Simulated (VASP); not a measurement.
# Gd (Gadolinium): phonons from a supercell, part 3 of 3

How does the lattice of Gd (Gadolinium) vibrate? The start is a cell from a database of measured crystal structures.

VASP 6.6.1; LDA, 4f electrons in the core; plane waves and PAW (Gd_3).

Still holding for the runs below: The data set Gd_3 holds the 4f electrons frozen in the core, so no f bands or f moments appear.

So far. Step 3 (Relax the host again, on a new basis): The run ended after 2 ionic steps, 0.000 eV below its first step, once forces and stress met EDIFFG = -0.02. Step 4 (Tight relaxation): The run ended after 4 ionic steps, 0.000 eV below its first step, once forces and stress met EDIFFG = -0.002.

### 5. Force constants in the supercell (continued)

OUTCAR, selected parts (step 5):

```text
   k-points           NKPTS =      8   k-points in BZ     NKDIM =      8   number of bands    NBANDS=    188

   ENCUT  =  350.0 eV  25.72 Ry    5.07 a.u.  15.95 15.95 17.01*2*pi/ulx,y,z

   NELECT =     324.0000    total number of electrons

 E-fermi :   3.5917

 k-point     1 :       0.0000    0.0000    0.0000
  band No.  band energies     occupation
    ...
    166       3.5393      1.42680
    167       3.5393      1.42678
    168       3.5396      1.42443
    169       3.5396      1.42442
    170       3.5444      1.38820
    171       3.9900     -0.01642
    172       3.9901     -0.01642
    173       3.9901     -0.01642
    174       3.9901     -0.01642
    175       3.9901     -0.01642
    ...

 POSITION                                       TOTAL-FORCE (eV/Angst)
 -----------------------------------------------------------------------------------
      1.74222      1.00587      4.16710         0.000000      0.000000      0.044662
      1.74222      1.00587      9.75823         0.000000      0.000000     -0.008143
      0.00000      4.02347      4.18210         0.000171      0.000079      0.001217
      0.00000      4.02347      9.75823         0.000118      0.000106     -0.000196
     -1.74222      7.04108      4.18210         0.000154      0.000109      0.001217
     -1.74222      7.04108      9.75823         0.000151      0.000049     -0.000196
      5.22665      1.00587      4.18210        -0.000017     -0.000188      0.001217
      5.22665      1.00587      9.75823         0.000032     -0.000155     -0.000196
      3.48443      4.02347      4.18210        -0.000171      0.000079      0.001217
      3.48443      4.02347      9.75823        -0.000118      0.000106     -0.000196
      1.74222      7.04108      4.18210         0.000000      0.000000     -0.001541
      1.74222      7.04108      9.75823         0.000000      0.000000     -0.002242
      8.71108      1.00587      4.18210         0.000017     -0.000188      0.001217
      8.71108      1.00587      9.75823        -0.000032     -0.000155     -0.000196
      6.96886      4.02347      4.18210         0.000000      0.000000     -0.001369
      6.96886      4.02347      9.75823         0.000000      0.000000     -0.002051
      5.22665      7.04108      4.18210        -0.000154      0.000109      0.001217
      5.22665      7.04108      9.75823        -0.000151      0.000049     -0.000196
      0.00000      2.01174      1.39403        -0.007244      0.004182     -0.006517
      0.00000      2.01174      6.97017         0.006924     -0.003997     -0.006193
     -1.74222      5.02934      1.39403         0.000429      0.000248     -0.001306
     -1.74222      5.02934      6.97017        -0.000859     -0.000496     -0.001347
     -3.48443      8.04695      1.39403        -0.000000     -0.008365     -0.006517
     -3.48443      8.04695      6.97017         0.000000      0.007995     -0.006193
[...]
-----------------------------------------------------------------------------------
    total drift:                               -0.000001     -0.000001     -0.000049

  FREE ENERGIE OF THE ION-ELECTRON SYSTEM (eV)
  ---------------------------------------------------
  free  energy   TOTEN  =      -189.7156577612 eV

  energy  without entropy=     -189.5779392350  energy(sigma->0) =     -189.66975159

 Eigenvectors and eigenvalues of the dynamical matrix
 ----------------------------------------------------

   1 f  =    3.139633 THz    19.726899 2PiTHz  104.726899 cm-1    12.984475 meV
             X         Y         Z           dx          dy          dz
      1.742215  1.005869  4.182100     0.153069   -0.065936    0.000000
      1.742215  1.005869  9.758234     0.153069   -0.065936   -0.000000
      0.000000  4.023474  4.182100    -0.133637   -0.099594    0.000000
      0.000000  4.023474  9.758234    -0.133637   -0.099594   -0.000000
     -1.742215  7.041080  4.182100    -0.019432    0.165530    0.000000
[...]
X         Y         Z           dx          dy          dz
      1.742215  1.005869  4.182100    -0.065936   -0.153069   -0.000000
      1.742215  1.005869  9.758234    -0.065936   -0.153069    0.000000
      0.000000  4.023474  4.182100    -0.099594    0.133637    0.000000
      0.000000  4.023474  9.758234    -0.099594    0.133637    0.000000
     -1.742215  7.041080  4.182100     0.165530    0.019432    0.000000
     -1.742215  7.041080  9.758234     0.165530    0.019432    0.000000
      5.226646  1.005869  4.182100    -0.099594    0.133637   -0.000000
      5.226646  1.005869  9.758234    -0.099594    0.133637    0.000000
      3.484431  4.023474  4.182100     0.165530    0.019432   -0.000000
      3.484431  4.023474  9.758234     0.165530    0.019432   -0.000000
      1.742215  7.041080  4.182100    -0.065936   -0.153069   -0.000000
      1.742215  7.041080  9.758234    -0.065936   -0.153069    0.000000
      8.711077  1.005869  4.182100     0.165530    0.019432    0.000000
      8.711077  1.005869  9.758234     0.165530    0.019432    0.000000
      6.968862  4.023474  4.182100    -0.065936   -0.153069    0.000000
      6.968862  4.023474  9.758234    -0.065936   -0.153069   -0.000000
      5.226646  7.041080  4.182100    -0.099594    0.133637    0.000000
      5.226646  7.041080  9.758234    -0.099594    0.133637   -0.000000
      0.000000  2.011737  1.394033    -0.099594   -0.133637   -0.000000
      0.000000  2.011737  6.970167    -0.099594   -0.133637    0.000000
     -1.742215  5.029343  1.394033     0.165530   -0.019432   -0.000000
     -1.742215  5.029343  6.970167     0.165530   -0.019432   -0.000000
     -3.484431  8.046948  1.394033    -0.065936    0.153069    0.000000
     -3.484431  8.046948  6.970167    -0.065936    0.153069    0.000000
[...]
3.484431  8.046948  1.394033     0.165530   -0.019432   -0.000000
      3.484431  8.046948  6.970167     0.165530   -0.019432   -0.000000

   3 f  =    3.033489 THz    19.059973 2PiTHz  101.186297 cm-1    12.545496 meV
             X         Y         Z           dx          dy          dz
      1.742215  1.005869  4.182100    -0.005119   -0.002956    0.137247
      1.742215  1.005869  9.758234     0.005119    0.002956   -0.137247
      0.000000  4.023474  4.182100    -0.005119   -0.002957    0.137245
      0.000000  4.023474  9.758234     0.005119    0.002957   -0.137245
     -1.742215  7.041080  4.182100    -0.005119   -0.002953    0.137243
     -1.742215  7.041080  9.758234     0.005119    0.002953   -0.137243
      5.226646  1.005869  4.182100    -0.102985   -0.059459    0.009247
      5.226646  1.005869  9.758234     0.102985    0.059459   -0.009247
      3.484431  4.023474  4.182100    -0.102984   -0.059460    0.009244
      3.484431  4.023474  9.758234     0.102984    0.059460   -0.009244
      1.742215  7.041080  4.182100    -0.102985   -0.059456    0.009246
      1.742215  7.041080  9.758234     0.102985    0.059456   -0.009246
      8.711077  1.005869  4.182100     0.108103    0.062413   -0.146488
      8.711077  1.005869  9.758234    -0.108103   -0.062413    0.146488
      6.968862  4.023474  4.182100     0.108103    0.062412   -0.146493
      6.968862  4.023474  9.758234    -0.108103   -0.062412    0.146493
      5.226646  7.041080  4.182100     0.108103    0.062416   -0.146491
      5.226646  7.041080  9.758234    -0.108103   -0.062416    0.146491
      0.000000  2.011737  1.394033    -0.201757   -0.116483    0.051637
      0.000000  2.011737  6.970167     0.201757    0.116483   -0.051637
     -1.742215  5.029343  1.394033    -0.201759   -0.116485    0.051635
     -1.742215  5.029343  6.970167     0.201759    0.116485   -0.051635
     -3.484431  8.046948  1.394033    -0.201757   -0.116487    0.051638
     -3.484431  8.046948  6.970167     0.201757    0.116487   -0.051638
[...]
3.484431  8.046948  1.394033     0.164957    0.017839   -0.015766
      3.484431  8.046948  6.970167     0.164957    0.017839   -0.015766

 ELASTIC MODULI CONTR FROM IONIC RELAXATION (kBar)
 Direction    XX          YY          ZZ          XY          YZ          ZX
 --------------------------------------------------------------------------------
 XX           0.0000      0.0000      0.0000      0.0000      0.0000      0.0000
 YY           0.0000      0.0000      0.0000      0.0000      0.0000      0.0000
 ZZ           0.0000      0.0000      0.0000      0.0000      0.0000      0.0000
 XY           0.0000      0.0000      0.0000      0.0000      0.0000      0.0000
 YZ           0.0000      0.0000      0.0000      0.0000      0.0000      0.0000
 ZX           0.0000      0.0000      0.0000      0.0000      0.0000      0.0000
 --------------------------------------------------------------------------------

[... 2 parts as in an earlier step ...]

[... 12 further parts left out ...]
```

The last energy, forces, stress and levels in OUTCAR belong to the last displaced cell, not to the cell of POSCAR.

This step gave:

| Property | Result |
| --- | --- |
| electrons | 324 |
| lowest frequency | -4.86e-7 cm⁻¹ |
| highest frequency | 110.8 cm⁻¹ |
| dynamically stable | yes |
| zero point energy | 13.00 meV/atom |
| heat capacity 300 | 24.69 J/K/mol of atoms |
| entropy 300 | 53.89 J/K/mol of atoms |

No long-range dipole term. Phonon branches along the path, in cm⁻¹:

```
    point  branch 1  branch 2  branch 3  branch 4  branch 5  branch 6
        Γ         0         0         0        42        42        91
        M        34        41        85        85        90       100
        K        55        55        65        65        83       105
        Γ         0         0         0        42        42        91
        A        38        38        38        38        86        86
        L        61        61        66        66       110       110
        H        22        22        97        97       101       101
        A        38        38        38        38        86        86
jump to L        61        61        66        66       110       110
        M        34        41        85        85        90       100
jump to K        55        55        65        65        83       105
        H        22        22        97        97       101       101
```

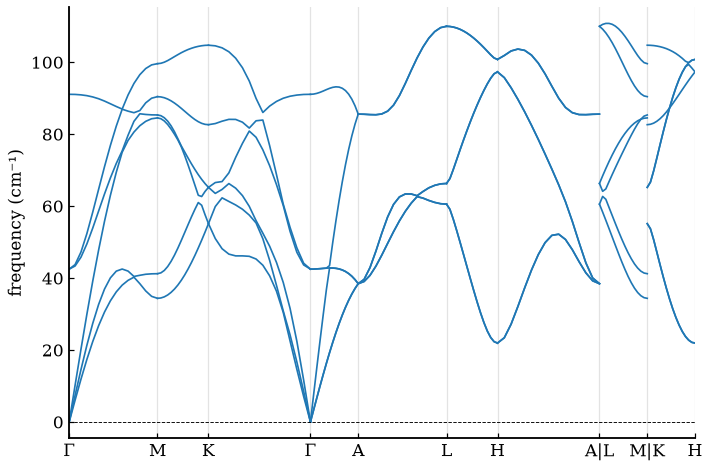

Phonon branches along the path.

The phonon density of states has structure finer than the step of the table below, so its rows give means over 10 cm⁻¹, whole bins alone (the curve runs from -22.5 to 136 cm⁻¹). Peaks (cm⁻¹: height): 42.9: 0.0845, 89.6: 0.0944, 101.6: 0.0829.

Phonon density of states against frequency; means over each step:

```
frequency (cm⁻¹)  phonon density of states (states/cm⁻¹/cell)
             -10                                            0
               0                                       6.1e-5
              10                                       8.9e-4
              20                                      0.00598
              30                                       0.0294
              40                                       0.0739
              50                                       0.0751
              60                                       0.0693
              70                                       0.0752
              80                                       0.0798
              90                                       0.0890
             100                                       0.0757
             110                                       0.0256
             120                                       1.3e-4
             130                                            0
```

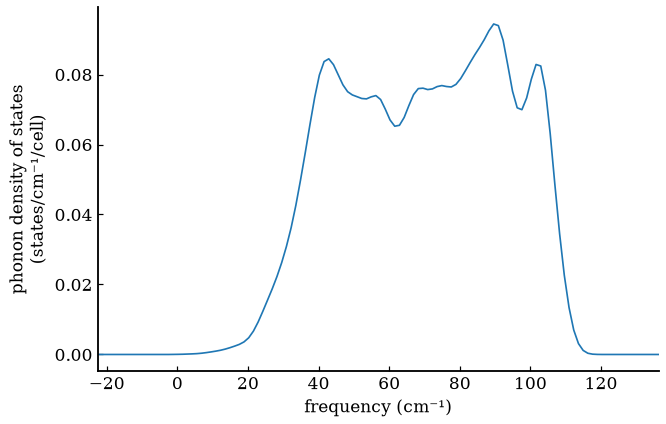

Phonon density of states, plotted against frequency.

The heat capacity at constant volume by temperature:

```
temperature (K)  heat capacity at constant volume (J/K/mol of atoms)
              0                                                    0
             75                                                 21.3
            150                                                 23.9
            225                                                 24.5
            300                                                 24.7
            375                                                 24.8
            450                                                 24.8
            550                                                 24.9
            625                                                 24.9
            700                                                 24.9
            775                                                 24.9
            850                                                 24.9
            925                                                 24.9
           1000                                                 24.9
```

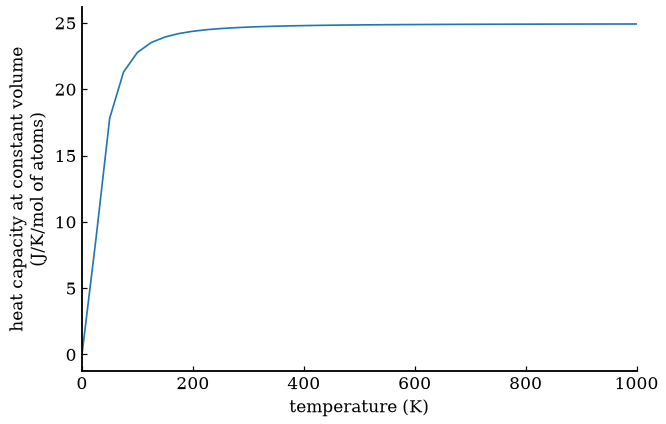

Heat capacity at constant volume, plotted against temperature.

Vibrational entropy against temperature:

```
temperature (K)  vibrational entropy (J/K/mol of atoms)
              0                                       0
             75                                    21.1
            150                                    37.0
            225                                    46.8
            300                                    53.9
            375                                    59.4
            450                                    63.9
            550                                    68.9
            625                                    72.1
            700                                    74.9
            775                                    77.5
            850                                    79.8
            925                                    81.9
           1000                                    83.8
```

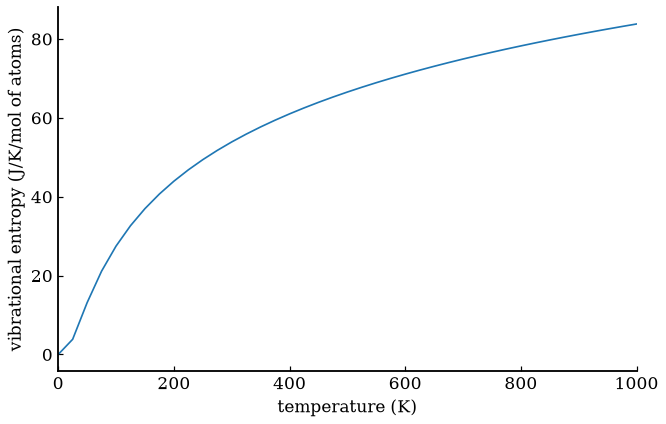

Vibrational entropy against temperature.

### 6. What came out

| Property | Result |
| --- | --- |
| highest frequency | 111 cm⁻¹ |
| lowest frequency | -4.9e-7 cm⁻¹ |
| zero point energy | 13.0 meV/atom |
| heat capacity 300 | 24.7 J/K/mol of atoms |
| entropy 300 | 53.9 J/K/mol of atoms |

In words: The spectrum reaches 111 cm⁻¹, and its lowest point lies at 0 cm⁻¹. No mode is imaginary, so the structure is a local minimum as far as this supercell can tell. Frequencies between the wave vectors that fit the supercell are interpolated. The relaxed cell's volume lies -11.4 % from the database cell's, so the frequencies belong to that other cell.

Wall times in the study that this comes from, which may hold more runs than are used here (VASP, LDA, Gd, cutoff 350 eV), all on 4 MPI ranks of AMD EPYC 9R14 (Zen 4), shared host:

| run | atoms | k-mesh | runs | wall time |
| --- | --- | --- | --- | --- |
| cell relaxation | 2 | 10×10×6 | 1 | 17 s |
| cell relaxation | 2 | 11×11×6 | 2 | 7.6 to 16 s each |
| finite displacements | 36 | 4×4×3 | 1 | 59 min |

[Lines on the potential files, build, host, timing and source positions are cut from VASP's logs without a mark.]

[Logs are printed without paths, hosts, clocks, repeated set-up lines and the standing remarks that a program may print on its own settings, such as how far it seeks lower states.]

[Hosts, paths, dates, database ids (printed as entryN), source tags and the programs' standing remarks are cut or masked in the printed files.]

[Runs that stopped without an error message from VASP are left out.]
